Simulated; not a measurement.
# C2H4Br2: single points with varied inputs

How do the results and run time of C2H4Br2 respond when the settings are drawn wide?

Computed with an electronic-structure code, Gaussian basis. Level: the settings change from run to run.

## Step 1: The geometry

The geometry comes from an earlier relaxation with PBE0-D4 in a triple-zeta def2 set; it is a stationary point, not always the lowest conformer.

SMILES `CC(Br)Br`, 8 atoms, charge 0, spin multiplicity 1.

Atoms are counted from 1 here; the program's logs count them from 0.

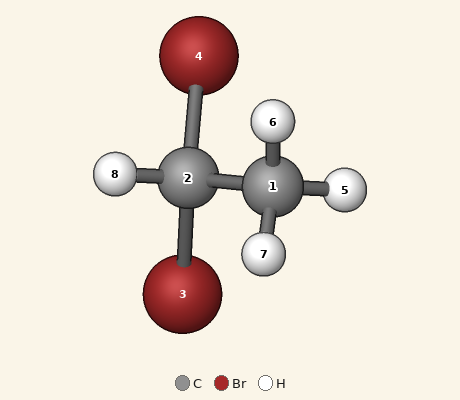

The geometry (carbon grey, bromine red, hydrogen white); atoms are numbered from 1 in the order of the file.

## Step 2: MP2/aug-cc-pVDZ

Options: charge -1, multiplicity 2, the search for lower states set to full.

Input file in.yaml:

```yaml
crystal:
  periodic: [false, false, false]
  atoms:
    - {symbol: C, position_ang: [0.199355, 0.818386, 0.014470]}
    - {symbol: C, position_ang: [-0.175826, -0.630564, 0.141510]}
    - {symbol: Br, position_ang: [1.284383, -1.778933, -0.417615]}
    - {symbol: Br, position_ang: [-1.787354, -1.022768, -0.864841]}
    - {symbol: H, position_ang: [0.413656, 1.075357, -1.022934]}
    - {symbol: H, position_ang: [-0.623521, 1.442667, 0.369102]}
    - {symbol: H, position_ang: [1.086445, 1.021736, 0.618072]}
    - {symbol: H, position_ang: [-0.397136, -0.925870, 1.162237]}
basis:
  gaussian: {orbitals: aug-cc-pVDZ}
total_charge: -1
magnetization: {spin_polarized: true, initial_magnetization: 1}
hamiltonian: {xc: {name: HF}}
correlation: {method: mp2}
scf: {lower_state_search: full}
```

The run is started by

```bash
> dft run in.yaml --threads 4 --pin off --events-out ev --progress --plain --max-ram 10444MiB
```

Log:

```text
Functional definition: HF
  name "HF"
  cite "Fock, Z. Phys. 61, 126 (1930) doi:10.1007/BF01340294"
  parent pbe
  exchange = exact_x
  correlation = 0
1598 factors; integrals over basis functions are off by at most 8.4e-4 eV
mean field evaluation 1: about -142116.6071 eV, gradient 2.2e1 eV
mean field evaluation 2: about -142116.6761 eV, gradient 2.2e1 eV
mean field evaluation 4: about -142119.8933 eV, gradient 2.8e0 eV
mean field evaluation 8: about -142120.0094 eV, gradient 1.8e-1 eV
mean field evaluation 16: about -142120.0181 eV, gradient 3.9e-4 eV
mean field evaluation 32: about -142119.9664 eV, gradient 1.2e0 eV
mean field evaluation 64: about -142119.2169 eV, gradient 1.3e0 eV
mean field evaluation 96: about -142116.6100 eV, gradient 2.2e1 eV
mean field evaluation 128: about -142120.0181 eV, gradient 7.6e-5 eV
mean field evaluation 160: about -142044.0503 eV, gradient 2.2e2 eV
mean field evaluation 192: about -142120.0181 eV, gradient 3.1e-5 eV
mean field evaluation 224: about -142107.2094 eV, gradient 4.1e1 eV
mean field evaluation 256: about -142119.9036 eV, gradient 4.5e-1 eV
mean field -142120.01811257 eV, -5222.8143332289 hartree, gradient 2.9e-6 eV, S^2 0.750216; 17 other end points of the search recorded, 0 dependent functions left out
20 core orbitals not correlated: weight in the atoms' cores, before any rotation towards them, 1.000 or more for the frozen orbitals, at most 0.000 for the correlated occupied ones
reference -142120.01811257 eV, -5222.8143332289 hartree; 24, 23 occupied and 110, 111 virtual orbitals, 1598 factors
second order -16.19602382 eV of doubles, -0.00000000 eV of singles
Total energy: -142136.21413639 eV, -5223.4095261262 hartree
```

Run time: 41 s. Hardware: 4 threads of Arm Neoverse V2, shared host; peak memory 0.76 GiB.

⟨S²⟩ 0.750.

## Step 3: r2SCAN50/cc-pVTZ

Options: density fitting with def2-universal-jkfit.

in.yaml: that of step 2 with these lines changed.

```diff
@@ -12,7 +12,4 @@
 basis:
-  gaussian: {orbitals: aug-cc-pVDZ}
-total_charge: -1
-magnetization: {spin_polarized: true, initial_magnetization: 1}
-hamiltonian: {xc: {name: HF}}
-correlation: {method: mp2}
-scf: {lower_state_search: full}
+  gaussian: {orbitals: cc-pVTZ, fitting: {mean_field: def2-universal-jkfit}}
+hamiltonian: {xc: {name: r2SCAN50}}
+output: {forces: true}
```

The command is unchanged.

Log:

```text
Functional definition: r2SCAN50
  name "r2SCAN50"
  cite "Bursch, Neugebauer, Ehlert & Grimme, J. Chem. Phys. 156, 134105 (2022) doi:10.1063/5.0086040"
  cite "Furness, Kaplan, Ning, Perdew & Sun, J. Phys. Chem. Lett. 11, 8208 (2020) doi:10.1021/acs.jpclett.0c02405"
  cite "Furness, Kaplan, Ning, Perdew & Sun, J. Phys. Chem. Lett. 11, 9248 (2020) doi:10.1021/acs.jpclett.0c03077"
  parent r2scan
  parameter a = 0.5
  parameter k0 = 0.174
  parameter k1 = 0.065
  parameter a1 = 4.9479
  exchange = (1 - a)*r2scan_x(k0 = k0, k1 = k1, a1 = a1) + a*exact_x
  correlation = r2scan_c
754 factors; integrals over basis functions are off by at most 9.4e-1 eV
mean field evaluation 1: about -142230.5454 eV, gradient 3.2e1 eV
mean field evaluation 2: about -142231.2759 eV, gradient 2.5e1 eV
mean field evaluation 4: about -142232.8156 eV, gradient 1.8e0 eV
mean field evaluation 8: about -142232.8232 eV, gradient 5.8e-2 eV
mean field -142232.82316437 eV, -5226.9598424203 hartree, gradient 3.5e-5 eV, S^2 0.000000; 0 other end points of the search recorded, 0 dependent functions left out
the calculation of the forces begins
reference -142232.82317018 eV, -5226.9598426340 hartree; 43, 43 occupied and 159, 159 virtual orbitals, 754 factors
Total energy: -142232.82317018 eV, -5226.9598426340 hartree
Atom 0 at     0.199355     0.818386     0.014470 Å, force     0.028041     0.101637    -0.020969 eV/Å
Atom 1 at    -0.175826    -0.630564     0.141510 Å, force    -0.039730    -0.098469     0.106290 eV/Å
Atom 2 at     1.284383    -1.778933    -0.417615 Å, force    -0.272778     0.213784     0.080173 eV/Å
Atom 3 at    -1.787354    -1.022768    -0.864841 Å, force     0.307257     0.071004     0.164616 eV/Å
Atom 4 at     0.413656     1.075357    -1.022934 Å, force    -0.071519    -0.101338     0.319906 eV/Å
Atom 5 at    -0.623521     1.442667     0.369102 Å, force     0.244743    -0.209937    -0.108587 eV/Å
Atom 6 at     1.086445     1.021736     0.618072 Å, force    -0.274040    -0.082254    -0.184123 eV/Å
Atom 7 at    -0.397136    -0.925870     1.162237 Å, force     0.078026     0.105572    -0.357307 eV/Å
Dipole moment:     0.046256     0.345894     0.267136 e Å
```

It took 5.5 s on 4 threads of Arm Neoverse V2, shared host; peak memory 0.46 GiB.

Largest force 0.381 eV/Å, dipole 2.11 D.

## Step 4: wPBEh/6-31G*

in.yaml: that of step 3 with these lines changed.

```diff
@@ -12,4 +12,4 @@
 basis:
-  gaussian: {orbitals: cc-pVTZ, fitting: {mean_field: def2-universal-jkfit}}
-hamiltonian: {xc: {name: r2SCAN50}}
+  gaussian: {orbitals: "6-31G*"}
+hamiltonian: {xc: {name: wPBEh}}
 output: {forces: true}
```

Same command.

Log:

```text
Functional definition: wPBEh
  name "wPBEh"
  cite "Heyd, Scuseria & Ernzerhof, J. Chem. Phys. 118, 8207 (2003) doi:10.1063/1.1564060"
  cite "Krukau, Vydrov, Izmaylov & Scuseria, J. Chem. Phys. 125, 224106 (2006) doi:10.1063/1.2404663"
  cite "Heyd & Scuseria, J. Chem. Phys. 120, 7274 (2004) doi:10.1063/1.1668634"
  cite "Ernzerhof & Perdew, J. Chem. Phys. 109, 3313 (1998) doi:10.1063/1.476928"
  cite "Perdew, Burke & Ernzerhof, Phys. Rev. Lett. 77, 3865 (1996) doi:10.1103/PhysRevLett.77.3865"
  parent pbe
  parameter a = 0.25
  parameter omega = 0.11/bohr
  exchange = wpbe_x - a*pbe_x_sr(omega) + a*exact_x_sr(omega)
  correlation = pbe_c
1078 factors; integrals over basis functions are off by at most 6.1e-4 eV
91 factors; integrals over basis functions are off by at most 2.9e-7 eV
mean field evaluation 1: about -142193.1977 eV, gradient 3.5e1 eV
mean field evaluation 2: about -142191.4481 eV, gradient 4.2e1 eV
mean field evaluation 4: about -142195.9319 eV, gradient 2.0e0 eV
mean field evaluation 8: about -142196.0135 eV, gradient 1.3e-1 eV
mean field evaluation 16: about -142196.0135 eV, gradient 6.3e-5 eV
mean field -142196.01351678 eV, -5225.6071128219 hartree, gradient 6.3e-5 eV, S^2 0.000000; 0 other end points of the search recorded, 0 dependent functions left out
the calculation of the forces begins
reference -142196.01354373 eV, -5225.6071138123 hartree; 43, 43 occupied and 65, 65 virtual orbitals, 1078 factors
Total energy: -142196.01354373 eV, -5225.6071138123 hartree
Atom 0 at     0.199355     0.818386     0.014470 Å, force     0.016689     0.069543     0.002758 eV/Å
Atom 1 at    -0.175826    -0.630564     0.141510 Å, force    -0.022798    -0.038690     0.091075 eV/Å
Atom 2 at     1.284383    -1.778933    -0.417615 Å, force     0.214344    -0.142270    -0.060613 eV/Å
Atom 3 at    -1.787354    -1.022768    -0.864841 Å, force    -0.230350    -0.032794    -0.125364 eV/Å
Atom 4 at     0.413656     1.075357    -1.022934 Å, force     0.020086     0.034228    -0.080057 eV/Å
Atom 5 at    -0.623521     1.442667     0.369102 Å, force    -0.055900     0.064691     0.031435 eV/Å
Atom 6 at     1.086445     1.021736     0.618072 Å, force     0.068431     0.034063     0.049535 eV/Å
Atom 7 at    -0.397136    -0.925870     1.162237 Å, force    -0.010503     0.011231     0.091230 eV/Å
Dipole moment:     0.044641     0.340764     0.269540 e Å
```

Run time: 2.2 s. Hardware: 4 threads of Arm Neoverse V2, shared host; peak memory 0.45 GiB.

Largest force 0.264 eV/Å, dipole 2.10 D.

## Step 5: B3LYP5/ANO-RCC-VTZP

This run has coordinates scaled by 1.05, a point charge of 1.00 e beside it.

Input file in.yaml:

```yaml
crystal:
  periodic: [false, false, false]
  atoms:
    - {symbol: C, position_ang: [0.209323, 0.859305, 0.015193]}
    - {symbol: C, position_ang: [-0.184617, -0.662092, 0.148586]}
    - {symbol: Br, position_ang: [1.348602, -1.867879, -0.438496]}
    - {symbol: Br, position_ang: [-1.876722, -1.073907, -0.908083]}
    - {symbol: H, position_ang: [0.434338, 1.129124, -1.074081]}
    - {symbol: H, position_ang: [-0.654697, 1.514800, 0.387557]}
    - {symbol: H, position_ang: [1.140768, 1.072823, 0.648975]}
    - {symbol: H, position_ang: [-0.416993, -0.972163, 1.220348]}
basis:
  gaussian: {orbitals: ANO-RCC-VTZP, point_charges: [{charge: 1.00, position_ang: [4.615, 0.883, 0.234]}]}
hamiltonian: {xc: {name: B3LYP5}}
output: {forces: true}
```

The command is unchanged.

Log:

```text
Functional definition: B3LYP5
  name "B3LYP5"
  cite "Stephens, Devlin, Chabalowski & Frisch, J. Phys. Chem. 98, 11623 (1994) doi:10.1021/j100096a001"
  cite "Becke, Phys. Rev. A 38, 3098 (1988) doi:10.1103/PhysRevA.38.3098"
  cite "Lee, Yang & Parr, Phys. Rev. B 37, 785 (1988) doi:10.1103/PhysRevB.37.785"
  cite "Vosko, Wilk & Nusair, Can. J. Phys. 58, 1200 (1980) doi:10.1139/p80-159"
  parameter a0 = 0.2
  parameter ax = 0.72
  parameter ac = 0.81
  exchange = (1 - a0 - ax)*slater_x + ax*b88_x + a0*exact_x
  correlation = (1 - ac)*vwn5_c + ac*lyp_c
1586 factors; their error is unknown
mean field evaluation 1: about -143969.1425 eV, gradient 4.9e1 eV
mean field evaluation 2: about -143960.0146 eV, gradient 7.3e1 eV
mean field evaluation 4: about -143974.8369 eV, gradient 5.4e0 eV
mean field evaluation 8: about -143974.9043 eV, gradient 5.3e-2 eV
mean field evaluation 16: about -143975.1446 eV, gradient 7.6e-5 eV
mean field -143975.14456548 eV, -5290.9889729233 hartree, gradient 7.6e-5 eV, S^2 0.000000; 0 other end points of the search recorded, 0 dependent functions left out
the calculation of the forces begins
reference -143975.14485063 eV, -5290.9889834025 hartree; 43, 43 occupied and 159, 159 virtual orbitals, 1586 factors
Total energy: -143975.14485063 eV, -5290.9889834025 hartree
Relativity: scalar
Atom 0 at     0.209323     0.859305     0.015193 Å, force    -0.059514    -0.020525    -0.240419 eV/Å
Atom 1 at    -0.184617    -0.662092     0.148586 Å, force    -0.427369     0.538812     0.708508 eV/Å
Atom 2 at     1.348602    -1.867879    -0.438496 Å, force    -0.575848     0.657604     0.271617 eV/Å
Atom 3 at    -1.876722    -1.073907    -0.908083 Å, force     1.195597     0.268757     0.652580 eV/Å
Atom 4 at     0.434338     1.129124    -1.074081 Å, force    -0.380298    -0.415378     1.537001 eV/Å
Atom 5 at    -0.654697     1.514800     0.387557 Å, force     1.254513    -0.974746    -0.505482 eV/Å
Atom 6 at     1.140768     1.072823     0.648975 Å, force    -1.284484    -0.314978    -0.740688 eV/Å
Atom 7 at    -0.416993    -0.972163     1.220348 Å, force     0.381838     0.382784    -1.641212 eV/Å
Dipole moment:    -0.399847     0.229792     0.186316 e Å
```

It took 9 s on 4 threads of Arm Neoverse V2, shared host; peak memory 0.85 GiB.

Largest force 1.728 eV/Å, dipole 2.39 D.

(Continued in part 2 of 2.)
